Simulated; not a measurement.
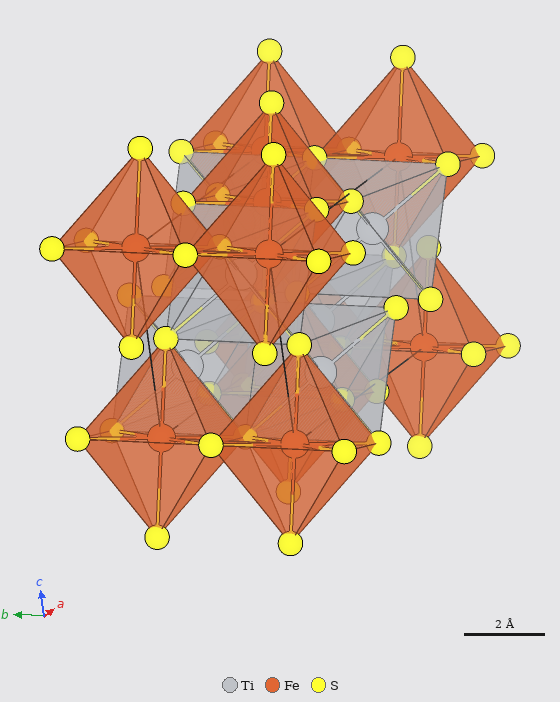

*The input geometry (polyhedral view of the cell 2 times as large as that of the calculation, set on its symmetry axes, seen at an oblique angle; polyhedra are completed across the faces of the cell).*

**Field-gradient calculation, with input and output: Ti₂FeS₄ (part 1 of 2)**

Ti₂FeS₄ (C2/m, 7 atoms in the cell), computed with DFT, PBE, plane-wave PAW, default files, scalar-relativistic, frozen cores, spin-polarised.

The structure derives from an entry of the Crystallography Open Database. It belongs to a series of runs on one base structure; here: denser k-mesh and wider smearing, since the run found no gap. Figures and captions count atoms from 1; the log counts them from 0 in places.

## Log
```
basis.fft_grid_basis auto: the FFT boxes are laid along the combinations [[1, -1, 0], [0, 1, 0], [0, 0, 1]] of the cell's own vectors, 3.437, 6.888 and 5.953 Å long. The dense box has 24×48×40 points. Along the cell's own vectors, as sized, it would have 48×48×40, 2.00 times as many. Of the 4 symmetry operations that the crystal satisfies within crystal.symmetry.tolerance (time reversal apart; of a slab, those that keep its plane) the dense box along the cell's own vectors carries 4, and the one as laid loses 2 of those. basis.fft_grid_basis: typed keeps the cell's own vectors: state it where this run's energies or levels are differenced outside the engine with another run's, or held beside a run that keeps those vectors. Those combinations have planes normal to reciprocal vector 3, as the cell's own vectors have. Each planar average written beside output.write_density, output.write_potential has a row for each plane of the box: 40. The volumetric files lie along those combinations, not along the cell's own vectors: a cube or XSF file states them, and fields.json those of NumPy files.
Engine: dft, x86_64-unknown-linux-gnu
Pseudopotentials: kind: paw
Pseudopotential: Ti, paw, valence charge 12, recommended cutoff 420 eV (normal), Ti.paw
Pseudopotential: Fe, paw, valence charge 16, recommended cutoff 420 eV (normal), Fe.paw
Pseudopotential: S, paw, valence charge 6, recommended cutoff 420 eV (normal), S.paw
Functional definition: PBE
  parameter kappa = 0.804
  parameter beta = 0.06672455060314922
  exchange = pbe_x(kappa = kappa, mu = beta*pi^2/3)
  correlation = pbe_c(beta = beta)
Crystal: 7 atoms, lattice volume = 122.231 Å³
Basis set: ecut = 420 eV, 2359 PW (Γ), FFT grids on a1−a2, a2, a3, exchange–correlation on 48×96×80 points (8 copies of the dense FFT grid, shifted against one another)
Bands: 42, of which v1, the nominal top of the filled ones, is band 32 counted from 1 (31 counted from 0)
Symmetry: 4 space group operations
Space group: C2/m (ITA 12), of the structure as read, at distance tolerance 5.0e-5 Å
Magnetic group: BNS 12.58 (UNI 65), of the structure as read, at distance tolerance 5.0e-5 Å
k-points: 477 of 1764
Non-local potential: Ti, projectors of the file, l = 0: 3, l = 1: 2, l = 2: 3, l = 3: 1
Non-local potential: Fe, projectors of the file, l = 0: 3, l = 1: 2, l = 2: 3, l = 3: 1
Non-local potential: S, projectors of the file, l = 0: 2, l = 1: 2, l = 2: 2
PAW form: soft (Blöchl's): semilocal exchange-correlation on the pseudo side does not see the compensation charge
PAW one-centre angular grid: Ti, 590 points (default); XC on 64 Gauss nodes
PAW one-centre angular grid: Fe, 590 points (default); XC on 64 Gauss nodes
PAW one-centre angular grid: S, 110 points (default); XC on 64 Gauss nodes
Initial density: superposition of atomic densities (chi_scale 0.1, normalization cell, long waves kept (reshape's long-wave potential 0.09 eV rms))
Starting moments: Σ|m| = 6 μB on 3 of 7 sites
Initial wavefunctions: pseudopotential atomic-orbital guess
Functional: x = pbe(κ = 0.804, μ = 0.2195149727645171), c = pbe(β = 0.06672455060314922)
SCF iter   1: F=—  HF=-13096.958497 eV  |F-HF|=—  |Δ(HF+E_count)|=         —  Δρ=5.45e-2 (↑2.76e-2 ↓5.45e-2)  dr2=1.90e1  dr2_m=7.97e-1  M=3.904 μB ∫|m|=4.159 μB  β_m=0.30  ethr=3.10e-3  ⟨swp⟩=7.0  Hψ=159357  notcnv=0
Mixer restart at iter 1: flushing history
preconditioner: auto → Kerker (q_TF=auto, 2.449 Å⁻¹)  [metal: Δε(μ)=0.001 eV  Ē_g=6.975 eV  σ=0.050 eV  W_gap=0.00  n_scr=38 (ndim 8)  ℏωp=21.2 eV  f_vac=0.003  D(μ)=6.83/eV (n_scr^D=64)]
spin=Collinear: Kerker preconditioning applied to the charge; magnetization (m = ρ↑ − ρ↓) channel mixes plain (no charge-response kernel on spin).
SCF iter   2: F=—  HF=-13096.823437 eV  |F-HF|=—  |Δ(HF+E_count)|=   1.35e-1  Δρ=3.77e-2 (↑2.17e-2 ↓3.77e-2)  dr2=9.00e0  dr2_m=6.36e-1  M=3.523 μB ∫|m|=3.930 μB  β_m=0.54  ethr=3.10e-3  ⟨swp⟩=3.1  Hψ=69657  notcnv=0  defer=442
SCF iter   3: F=—  HF=-13095.994299 eV  |F-HF|=—  |Δ(HF+E_count)|=   8.29e-1  Δρ=2.03e-2 (↑2.03e-2 ↓1.15e-2)  dr2=1.54e0  dr2_m=1.93e-1  M=2.892 μB ∫|m|=4.079 μB  β_m=0.56  ethr=3.10e-3  ⟨swp⟩=3.3  Hψ=87721  notcnv=0  defer=451
SCF iter   4: F=—  HF=-13095.665111 eV  |F-HF|=—  |Δ(HF+E_count)|=   3.29e-1  Δρ=2.38e-2 (↑5.64e-3 ↓2.38e-2)  dr2=8.00e-1  dr2_m=1.91e-1  M=2.467 μB ∫|m|=3.938 μB  β_m=0.78  ethr=2.40e-3  ⟨swp⟩=2.8  Hψ=64988  notcnv=0  defer=457
SCF iter   5: F=—  HF=-13095.882939 eV  |F-HF|=—  |Δ(HF+E_count)|=   2.18e-1  Δρ=9.51e-3 (↑9.51e-3 ↓4.75e-3)  dr2=1.82e-1  dr2_m=1.59e-2  M=2.428 μB ∫|m|=3.804 μB  β_m=0.74  ethr=1.25e-3  ⟨swp⟩=3.0  Hψ=74223  notcnv=0  defer=598
SCF iter   6: F=—  HF=-13095.854403 eV  |F-HF|=—  |Δ(HF+E_count)|=   2.85e-2  Δρ=7.00e-3 (↑2.42e-3 ↓7.00e-3)  dr2=8.32e-2  dr2_m=1.44e-2  M=2.391 μB ∫|m|=3.781 μB  β_m=0.87  ethr=2.84e-4  ⟨swp⟩=3.1  Hψ=92103  notcnv=0  defer=1026
SCF iter   7: F=—  HF=-13095.865919 eV  |F-HF|=—  |Δ(HF+E_count)|=   1.15e-2  Δρ=1.39e-3 (↑1.19e-3 ↓1.39e-3)  dr2=8.15e-3  dr2_m=9.70e-4  M=2.370 μB ∫|m|=3.866 μB  β_m=0.93  ethr=1.30e-4  ⟨swp⟩=2.9  Hψ=64019  notcnv=0  defer=1023
SCF iter   8: F=—  HF=-13095.867140 eV  |F-HF|=—  |Δ(HF+E_count)|=   1.22e-3  Δρ=4.27e-4 (↑3.53e-4 ↓4.27e-4)  dr2=2.41e-3  dr2_m=1.50e-5  M=2.380 μB ∫|m|=3.885 μB  β_m=0.97  ethr=1.27e-5  ⟨swp⟩=2.3  Hψ=59832  notcnv=0  defer=1007
SCF iter   9: F=—  HF=-13095.867638 eV  |F-HF|=—  |Δ(HF+E_count)|=   4.97e-4  Δρ=1.41e-4 (↑1.41e-4 ↓1.24e-4)  dr2=2.12e-4  dr2_m=2.19e-6  M=2.379 μB ∫|m|=3.892 μB  β_m=0.98  ethr=3.76e-6  ⟨swp⟩=2.0  Hψ=54810  notcnv=0  defer=1027
SCF iter  10: F=—  HF=-13095.867735 eV  |F-HF|=—  |Δ(HF+E_count)|=   9.74e-5  Δρ=9.86e-5 (↑5.19e-5 ↓9.86e-5)  dr2=2.35e-5  dr2_m=1.74e-6  M=2.380 μB ∫|m|=3.889 μB  β_m=0.99  ethr=3.31e-7  ⟨swp⟩=2.0  Hψ=55540  notcnv=0  defer=1022
SCF iter  11: F=—  HF=-13095.867761 eV  |F-HF|=—  |Δ(HF+E_count)|=   2.63e-5  Δρ=5.30e-5 (↑3.61e-5 ↓5.30e-5)  dr2=1.45e-5  dr2_m=1.66e-7  M=2.381 μB ∫|m|=3.887 μB  β_m=0.97  ethr=3.67e-8  ⟨swp⟩=2.0  Hψ=62298  notcnv=0  defer=1021
SCF iter  12: F=—  HF=-13095.867762 eV  |F-HF|=—  |Δ(HF+E_count)|=   5.81e-7  Δρ=1.46e-5 (↑5.57e-6 ↓1.46e-5)  dr2=4.92e-7  dr2_m=5.12e-8  M=2.381 μB ∫|m|=3.887 μB  β_m=0.98  ethr=2.27e-8  ⟨swp⟩=2.0  Hψ=46989  notcnv=0  defer=1022
SCF iter  13: F=—  HF=-13095.867762 eV  |F-HF|=—  |Δ(HF+E_count)|=   3.08e-7  Δρ=7.58e-6 (↑7.06e-6 ↓7.58e-6)  dr2=3.74e-8  dr2_m=4.09e-8  M=2.381 μB ∫|m|=3.887 μB  β_m=0.99  ethr=7.69e-10  ⟨swp⟩=2.0  Hψ=68326  notcnv=0  defer=1022
SCF iter  14: F=—  HF=-13095.867762 eV  |F-HF|=—  |Δ(HF+E_count)|=   4.09e-8  Δρ=7.78e-6 (↑3.75e-6 ↓7.78e-6)  dr2=1.07e-7  dr2_m=9.69e-9  M=2.382 μB ∫|m|=3.887 μB  β_m=0.99  ethr=5.84e-11  ⟨swp⟩=2.0  Hψ=71965  notcnv=0  defer=1022
SCF iter  15: F=—  HF=-13095.867762 eV  |F-HF|=—  |Δ(HF+E_count)|=   1.21e-8  Δρ=4.41e-6 (↑1.01e-6 ↓4.41e-6)  dr2=8.10e-9  dr2_m=6.07e-9  M=2.382 μB ∫|m|=3.887 μB  β_m=1.00  ethr=5.84e-11  ⟨swp⟩=2.0  Hψ=71530  notcnv=0  defer=1022
SCF iter  16: F=—  HF=-13095.867762 eV  |F-HF|=—  |Δ(HF+E_count)|=   1.53e-8  Δρ=4.54e-6 (↑8.60e-7 ↓4.54e-6)  dr2=1.91e-8  dr2_m=7.21e-9  M=2.382 μB ∫|m|=3.887 μB  β_m=1.00  ethr=1.27e-11  ⟨swp⟩=2.0  Hψ=71614  notcnv=0  defer=1022
SCF iter  17: F=-13095.867762 eV  HF=-13095.867762 eV  |F-HF|=1.95e-8  |Δ(HF+E_count)|=   1.74e-8  Δρ=3.29e-6 (↑9.85e-7 ↓3.29e-6)  dr2=2.16e-8  dr2_m=1.93e-9  M=2.382 μB ∫|m|=3.887 μB  ethr=1.27e-11  ⟨swp⟩=10.5  Hψ=247115  notcnv=0
SCF 1 converged in 17 iterations: F = -13095.867762 eV  dr2 = 2.16e-8
  greatest PAW one-centre occupation: 1.004 electrons in one spin orbital (limit 2), on the Fe atom at site 2 (counted from 0), in its partial waves of l = 1
```

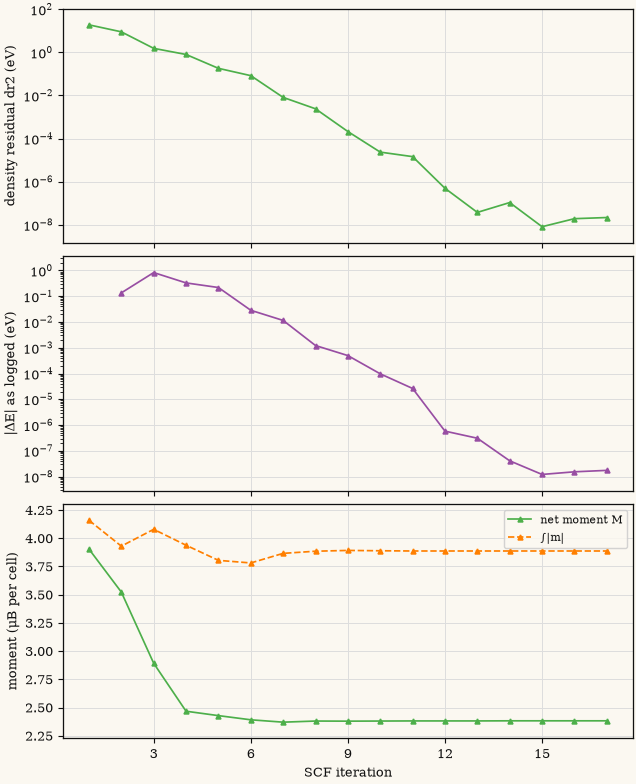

*Convergence of the self-consistent field: density residual dr2, size of the energy change and magnetic moment against the SCF iteration.*

The residual falls unevenly and jumps up by a factor of two or more 2 times on the way down. The net moment goes from 3.9 to 2.4 μB per cell.

```
SCF converged after 17 iterations
Magnetization: 2.3815 μB (33.1908 up, 30.8092 down)
Absolute magnetization: 3.8869 μB (∫|ρ↑−ρ↓|, with the PAW one-centre terms)
Spin contamination: 0.6951 ħ² per cell (⟨S²⟩ above its minimum at these occupations)
Per-site moments (μB) at R_I (Å): [(-0.26264300962388715, 1.023606379352787), (-0.2626430096238874, 1.023606379352787), (2.8023095027232725, 1.0240509733336245), (0.051271222363711746, 1.023606379352787), (0.05127122236371218, 1.0236063793527872), (0.03921723416556214, 1.023606379352787), (0.039217234165562116, 1.023606379352787)]
Free energy (F): -13095.867762 eV
Harris-Foulkes:  -13095.867762 eV  (|F-HF|=1.95e-8)
Internal energy: -13095.819852 eV  (E = F + TS)
E sigma→0 (E₀):  -13095.843807 eV
Entropy (-TS):   -0.047910 eV (-6.844 meV/atom)
Fermi energy:    9.996727 eV
--- Per-component energies (eV) ---
  E_band       = -704.375991
  E_kinetic    = 1316.480452
  E_local      = -5897.322056  (includes V_loc(G=0)·N_el)
  E_nonlocal   = 353.985920
  E_hartree    = 2465.226413
  E_xc         = -700.284917
  E_vxc        = -744.300587  (∫ρ·V_xc dr)
  E_paw        = -5865.099640  (= ΣΔE_a)
  E_vpaw       = -663.682155  (= ΣTr[D̂ρ^β])
  E_aug_tail   = 0.001142  (compensation charges beyond the density's cutoff)
  E_ewald      = -4768.807166
  E_smearing   = -0.047910  (= −TS)
  E_closure    = 0.000000  (closes the sum)
  Σ components = -13095.867762   (vs F -13095.867762, Δ=0.00e0)
--- Forces (eV/Å), atoms counted from 1 ---
  atom   1  Ti    -0.01541061    -0.00000000    -0.66614964
  atom   2  Ti     0.01541061     0.00000000     0.66614964
  atom   3  Fe    -0.00000000     0.00000000    -0.00000000
  atom   4  S     -0.02746664     0.00000000     0.01864336
  atom   5  S      0.02746664    -0.00000000    -0.01864336
  atom   6  S      0.30209784     0.00000000    -0.09342366
  atom   7  S     -0.30209784    -0.00000000     0.09342366
  max |Σ_I F_I| component: 5.55e-17 eV/Å
--- Stress (GPa, compression-positive) ---
       -4.714827       0.000000      -1.490675
        0.000000      -4.224603       0.000000
       -1.490683       0.000000      -5.194068
  P = ⅓ Tr σ = -4.7112 GPa (-47.112 kbar)
--- PAW observables at the nuclei: V_zz in 10²¹ V/m², potentials from the cell's mean, atoms counted from 1 ---
  atom   1  Ti V_zz =    -2.453752   η = 0.0738   by run symmetry: allowed   C_q = -14.6549 MHz
            electrostatic potential = -2526.991302 V   contact ρ = 56782.935550 e/Å³   contact ρ_s (e/Å³): all electrons +0.333333, valence -0.233142
  atom   2  Ti V_zz =    -2.453752   η = 0.0738   by run symmetry: allowed   C_q = -14.6549 MHz
            electrostatic potential = -2526.991302 V   contact ρ = 56782.935550 e/Å³   contact ρ_s (e/Å³): all electrons +0.333333, valence -0.233142
  atom   3  Fe V_zz =    -1.743865   η = 0.0040   by run symmetry: allowed   C_q = -6.7466 MHz
            electrostatic potential = -3204.352891 V   contact ρ = 100559.049244 e/Å³   contact ρ_s (e/Å³): all electrons -2.324867, valence +4.304162
  atom   4  S  V_zz =    -3.441928   η = 0.1761   by run symmetry: allowed   C_q = +5.7758 MHz
            electrostatic potential = -1634.879607 V   contact ρ = 19766.770278 e/Å³   contact ρ_s (e/Å³): all electrons +1.169426, valence +1.167492
  atom   5  S  V_zz =    -3.441928   η = 0.1761   by run symmetry: allowed   C_q = +5.7758 MHz
            electrostatic potential = -1634.879607 V   contact ρ = 19766.770278 e/Å³   contact ρ_s (e/Å³): all electrons +1.169426, valence +1.167492
  atom   6  S  V_zz =    +3.167657   η = 0.0398   by run symmetry: allowed   C_q = -5.3156 MHz
            electrostatic potential = -1635.303251 V   contact ρ = 19768.033222 e/Å³   contact ρ_s (e/Å³): all electrons +0.653928, valence +0.655605
  atom   7  S  V_zz =    +3.167657   η = 0.0398   by run symmetry: allowed   C_q = -5.3156 MHz
            electrostatic potential = -1635.303251 V   contact ρ = 19768.033222 e/Å³   contact ρ_s (e/Å³): all electrons +0.653928, valence +0.655605
```

Cost: the run behind this (7 atoms in its input) took 1.9 min of wall time on 4 threads of Intel Xeon Platinum 8488C (Sapphire Rapids), with a peak memory of 2.9 GiB. Launch command: `dft run input.yaml --threads 4 --pin off --max-ram 8192MiB --backend cpu --events-out ev --progress --plain --runs-dir out`. The host was shared, and the program was a development build.
